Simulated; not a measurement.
# Field-gradient calculation of C

C (R-3m, 2 atoms in the cell), computed with DFT, PBE, PAW with the program's default frozen-core files, scalar-relativistic, no spin polarisation.

The structure derives from an entry of the Crystallography Open Database. It belongs to a series of runs on one base structure; here: equal xy, yz and zx shear strains of -2 %, PAW files. Figures and captions count atoms from 1; the log counts them from 0 in places.

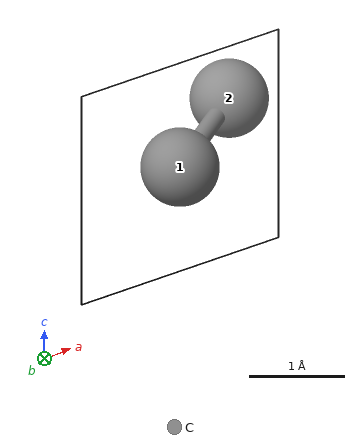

*The structure (ball-and-stick view of the cell of the calculation, along the b axis; atoms are numbered from 1 in the order of the input).*

Near neighbours in the crystal (not all of them lie inside the picture): C has 4 C at 1.51 to 1.55 Å.

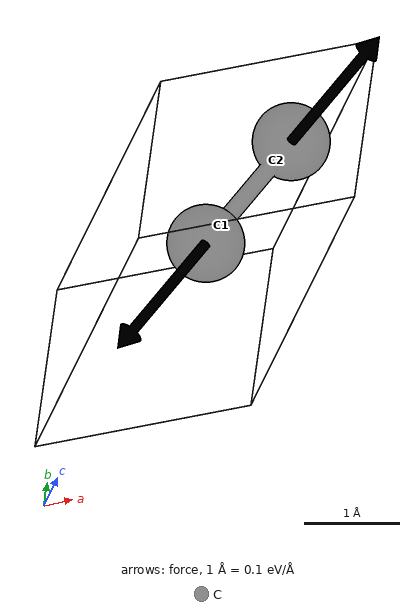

*Forces on the atoms as black arrows (ball-and-stick view of the cell of the calculation, seen at an oblique angle; atoms are numbered from 1 in the order of the input).*

The largest act on C1, C2 (0.16 eV/Å). The geometry is not a stationary point of this energy.

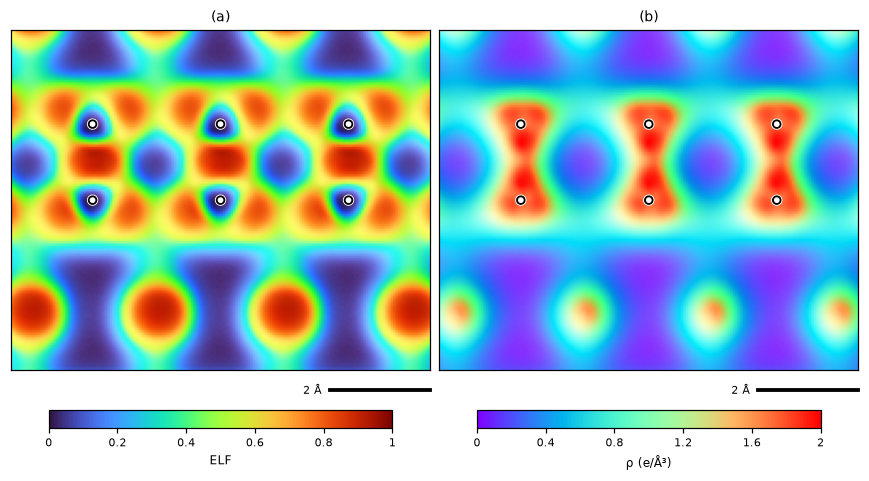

*(a) electron localisation function; (b) valence charge density (pseudo) on the (100) plane of the conventional cell. Circles mark the nuclei in the plane (C).*

C–C (1.51 Å): ρ at the midpoint is about 1.7 e/Å³; the ELF peaks at about 0.95 between the atoms (a covalent bond). Away from the nuclei the density in this plane falls to 0.09 e/Å³ at its lowest. Core electrons are frozen (PAW), so the fields are smoothed inside the atomic spheres.

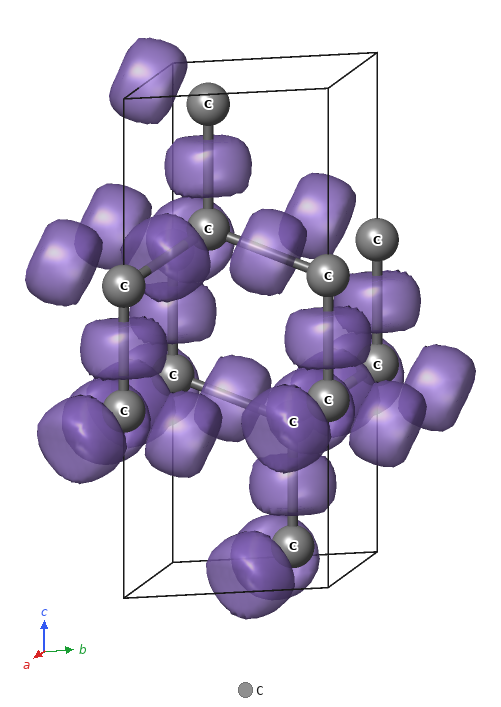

*Isosurface of the electron localisation function at 0.7 (purple), seen slightly off an axis. Core shells and regions of very low density are left out. Sticks mark near contacts. The outline is the cell set on symmetry axes.*

Values along the shortest contacts: C–C (1.51 Å): the ELF peaks at about 0.95 between the atoms (a covalent bond). C–C (1.55 Å): the ELF peaks at about 0.95 between the atoms, as expected for localised, shared-pair bonding.

These pictures come from the run below.

**Input file**
```yaml
crystal:
  lattice:
    - [-0.035668, 1.765566, 1.765566]
    - [1.765566, -0.035668, 1.765566]
    - [1.765566, 1.765566, -0.035668]
  atoms:
    - { symbol: C, position: [0.5, 0.5, 0.5] }
    - { symbol: C, position: [0.75, 0.75, 0.75] }
kpoints:
  mp_grid: { grid: [20, 20, 20] }
scf:
  occupations: { method: fermi_dirac, width: 0.08 }
hamiltonian:
  xc: pbe
  pseudopotentials: { kind: paw }
output:
  forces: true
  stress: true
  eigenvalues: true
  efg: { contact_densities: true }
  write_density: true
  write_potential: true
  elf: true
  volumetric_format: npy
```

Launched with:
```bash
dft run input.yaml --threads 1 --pin off --max-ram 3072MiB --backend cpu --events-out ev --progress --plain --runs-dir out
```

**Output**
```
Engine: dft, x86_64-unknown-linux-gnu
Pseudopotentials: kind: paw
Pseudopotential: C, paw, valence charge 4, recommended cutoff 420 eV (normal), C.paw
Functional definition: PBE
  parameter kappa = 0.804
  parameter beta = 0.06672455060314922
  exchange = pbe_x(kappa = kappa, mu = beta*pi^2/3)
  correlation = pbe_c(beta = beta)
Crystal: 2 atoms, lattice volume = 11.341 Å³
Basis set: ecut = 420 eV, 229 PW (Γ), exchange–correlation on 36×36×36 points (8 copies of the dense FFT grid, shifted against one another)
Bands: 8, of which v1, the nominal top of the filled ones, is band 4 counted from 1 (3 counted from 0)
Symmetry: 12 space group operations
Space group: R-3m (ITA 166), of the structure as read, at distance tolerance 2.2e-5 Å
k-points: 781 of 8000
Non-local potential: C, projectors of the file, l = 0: 2, l = 1: 2, l = 2: 1
PAW form: soft (Blöchl's): semilocal exchange-correlation on the pseudo side does not see the compensation charge
PAW one-centre angular grid: C, 110 points (default); XC on 64 Gauss nodes
Initial density: superposition of atomic densities (neutral atoms: chi_scale 0, normalization atom), corrected by the library's trained network
Initial wavefunctions: pseudopotential atomic-orbital guess
Functional: x = pbe(κ = 0.804, μ = 0.2195149727645171), c = pbe(β = 0.06672455060314922)
SCF iter   1: F=—  HF=-501.590684 eV  |F-HF|=—  |Δ(HF+E_count)|=         —  Δρ=1.91e-3  dr2=1.02e-4  ethr=1.77e-3  ⟨swp⟩=4.6  Hψ=40271  notcnv=0
preconditioner: auto → none  [insulator: Δε(μ)=4.114 eV  Ē_g=19.634 eV  σ=0.080 eV  W_gap=1.00  n_scr=0 (ndim 8)  ℏωp=31.2 eV  f_vac=0.000  D(μ)=0.00/eV (n_scr^D=0)  ε∞_Penn≈3.5]
SCF iter   2: F=—  HF=-501.590817 eV  |F-HF|=—  |Δ(HF+E_count)|=   1.34e-4  Δρ=9.78e-4  dr2=2.70e-5  ethr=1.28e-6  ⟨swp⟩=2.1  Hψ=15309  notcnv=0
SCF iter   3: F=—  HF=-501.590878 eV  |F-HF|=—  |Δ(HF+E_count)|=   6.06e-5  Δρ=1.26e-4  dr2=1.15e-6  ethr=3.37e-7  ⟨swp⟩=2.2  Hψ=9143  notcnv=0
SCF iter   4: F=—  HF=-501.590878 eV  |F-HF|=—  |Δ(HF+E_count)|=   3.53e-7  Δρ=5.32e-5  dr2=1.76e-7  ethr=1.44e-8  ⟨swp⟩=1.8  Hψ=7932  notcnv=0
iter 5 did not close the SCF: its close was put off for the readings that it lacked (scf_convergence_deferred on its scf_iter line)
SCF iter   5: F=-501.590878 eV  HF=-501.590878 eV  |F-HF|=2.44e-9  |Δ(HF+E_count)|=   6.14e-9  Δρ=9.42e-6  dr2=5.43e-9  ethr=2.20e-9  ⟨swp⟩=2.0  Hψ=9280  notcnv=0
SCF iter   6: F=-501.590878 eV  HF=-501.590878 eV  |F-HF|=3.96e-11  |Δ(HF+E_count)|=   1.83e-9  Δρ=1.64e-6  dr2=1.39e-10  ethr=6.78e-11  ⟨swp⟩=4.0  Hψ=27715  notcnv=0
SCF 1 converged in 6 iterations: F = -501.590878 eV  dr2 = 1.39e-10
  greatest PAW one-centre occupation: 0.644 electrons in one spin orbital (limit 2), on the C atom at site 1 (counted from 0), in its partial waves of l = 0
SCF converged after 6 iterations
Free energy (F): -501.590878 eV
Harris-Foulkes:  -501.590878 eV  (|F-HF|=3.96e-11)
Internal energy: -501.590878 eV  (E = F + TS)
E sigma→0 (E₀):  -501.590878 eV
Fermi energy:    15.345823 eV
--- Per-component energies (eV) ---
  E_band       = 34.729001
  E_kinetic    = 184.593869
  E_local      = -122.541530  (includes V_loc(G=0)·N_el)
  E_nonlocal   = 53.339448
  E_hartree    = 26.819756
  E_xc         = -97.441287
  E_vxc        = -120.969719  (∫ρ·V_xc dr)
  E_paw        = -198.449350  (= ΣΔE_a)
  E_vpaw       = -13.332504  (= ΣTr[D̂ρ^β])
  E_aug_tail   = 0.000017  (compensation charges beyond the density's cutoff)
  E_ewald      = -347.911801
  E_smearing   = -0.000000  (= −TS)
  E_closure    = -0.000000  (closes the sum)
  Σ components = -501.590878   (vs F -501.590878, Δ=0.00e0)
--- Forces (eV/Å), atoms counted from 1 ---
  atom   1  C     -0.09086954    -0.09086954    -0.09086954
  atom   2  C      0.09086954     0.09086954     0.09086954
  max |Σ_I F_I| component: 5.55e-17 eV/Å
--- Stress (GPa, compression-positive) ---
        2.408932      11.611450      11.611450
       11.611450       2.408932      11.611450
       11.611450      11.611450       2.408932
  P = ⅓ Tr σ = 2.4089 GPa (24.089 kbar)
--- PAW observables at the nuclei: V_zz in 10²¹ V/m², potentials from the cell's mean, atoms counted from 1 ---
  atom   1  C  V_zz =    -0.415037   η = 0.0000   by run symmetry: allowed
            electrostatic potential = -419.197786 V   contact ρ = 866.321531 e/Å³
  atom   2  C  V_zz =    -0.415037   η = 0.0000   by run symmetry: allowed
            electrostatic potential = -419.197786 V   contact ρ = 866.321531 e/Å³
--- Band table (eV; the first three rows and the last of 781) ---
  k-point 0: bands = ["-8.1656", "13.3001", "13.3242", "13.3242", "18.6110", "18.6110", "19.4592", "26.7006"]
  k-point 1: bands = ["-8.0973", "12.8079", "13.1887", "13.2054", "18.7701", "18.9287", "19.6348", "26.7545"]
  k-point 2: bands = ["-7.8928", "11.5750", "12.8843", "12.8948", "19.1884", "19.5703", "20.1241", "26.9166"]
  k-point 780: bands = ["-1.9479", "-0.0966", "10.2424", "10.2424", "21.4768", "21.6134", "21.6134", "28.9184"]
```

**File rho_z.tsv**
```
# z_ang	rho[e/angstrom^3]
# format = dft-planar-average/11
# lattice	-0.035668000	1.765566000	1.765566000
# lattice	1.765566000	-0.035668000	1.765566000
# lattice	1.765566000	1.765566000	-0.035668000
# sites	2
# site	6	1.747732000	1.747732000	1.747732000
# site	6	2.621598000	2.621598000	2.621598000
0.000000	4.643134e-1
0.138730	4.126632e-1
0.277460	3.897044e-1
0.416190	3.974145e-1
0.554920	4.351185e-1
0.693651	4.996966e-1
0.832381	5.869158e-1
0.971111	6.937360e-1
1.109841	8.170210e-1
1.248571	9.448347e-1
1.387301	1.050677e0
1.526031	1.103386e0
1.664761	1.085281e0
1.803492	1.002559e0
1.942222	8.817094e-1
2.080952	7.537325e-1
2.219682	6.379969e-1
2.358412	5.407154e-1
```

**File v_z.tsv**
```
# z_ang	v_es[eV]	v_tot[eV]
# format = dft-planar-average/11
# xc	pbe
# density_cutoff_ev	1680
# datasets	C=:simpson_from_first_knot:soft
# lattice	-0.035668000	1.765566000	1.765566000
# lattice	1.765566000	-0.035668000	1.765566000
# lattice	1.765566000	1.765566000	-0.035668000
# sites	2
# site	6	1.747732000	1.747732000	1.747732000
# site	6	2.621598000	2.621598000	2.621598000
0.000000	8.965282e0	-2.404830e0
0.138730	1.101719e1	1.861979e-1
0.277460	1.184116e1	1.254930e0
0.416190	1.157733e1	9.087419e-1
0.554920	1.013869e1	-9.292368e-1
0.693651	7.560083e0	-4.165647e0
0.832381	4.355243e0	-8.196513e0
0.971111	1.073172e0	-1.239491e1
1.109841	-1.972363e0	-1.634741e1
1.248571	-4.614654e0	-1.974173e1
1.387301	-6.471454e0	-2.208858e1
1.526031	-7.276852e0	-2.310013e1
1.664761	-7.009295e0	-2.276431e1
1.803492	-5.666087e0	-2.107392e1
1.942222	-3.363749e0	-1.814297e1
2.080952	-4.865134e-1	-1.441792e1
2.219682	2.696017e0	-1.030747e1
2.358412	5.998965e0	-6.123979e0
```

**Summary**

- outcome: converged
- space group (tolerance 0.01 Å): R-3m (166)
- electrons treated: 8
- free energy: −501.5909 eV
- Fermi energy: 15.346 eV
- gap on the k-point mesh: 4.11 eV
- pressure: 2.41 GPa
- field gradient V_zz (10²¹ V/m²): C −0.42, C −0.42
- largest force (length of the vector): 0.157 eV/Å
- hardware: 1 thread of Intel Xeon (Granite Rapids), 64 GiB of memory available, shared host
- wall time: 3.9 s
- peak memory: 0.43 GiB
